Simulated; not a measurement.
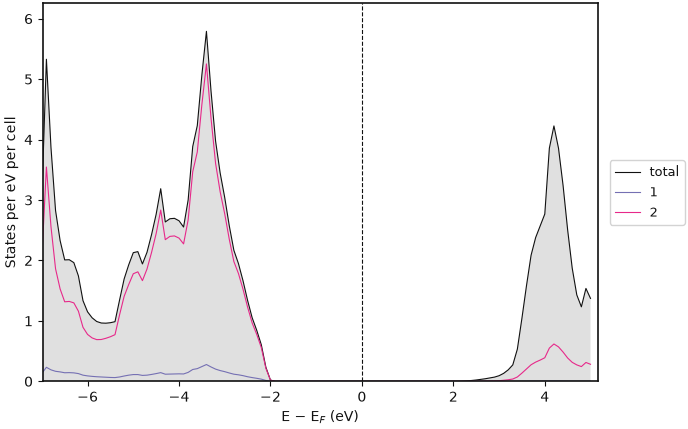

Density of states. Energies are counted from the Fermi level. The partial curves are projected on Löwdin-orthogonalised atomic shells; they sum to less than the total at higher energies, where shells without a projector contribute.

The material is ZnS, space group P6_3mc, 4 atoms in the cell; a = 3.85 Å, b = 3.85 Å, c = 6.31 Å, α = 90.00°, β = 90.00°, γ = 120.00°.

Level of theory: DFT PBE0, scalar-relativistic, plane waves, PAW, no spin polarisation, 6×6×4 k mesh.

> The numbered curves are projections. Which is which? The candidates: S 3p, Zn 3d.

1 is Zn 3d; 2 is S 3p.

> Metal or insulator, going by the density of states?

There is a gap; over the k points computed it is 3.96 eV.

Time and hardware: the PBE0 single point behind this (4 atoms in its input) took 7.4 min of wall time on 2 threads of Arm Neoverse V2, with a peak memory of 1.9 GiB. The host was shared with other jobs. The program was a development build.
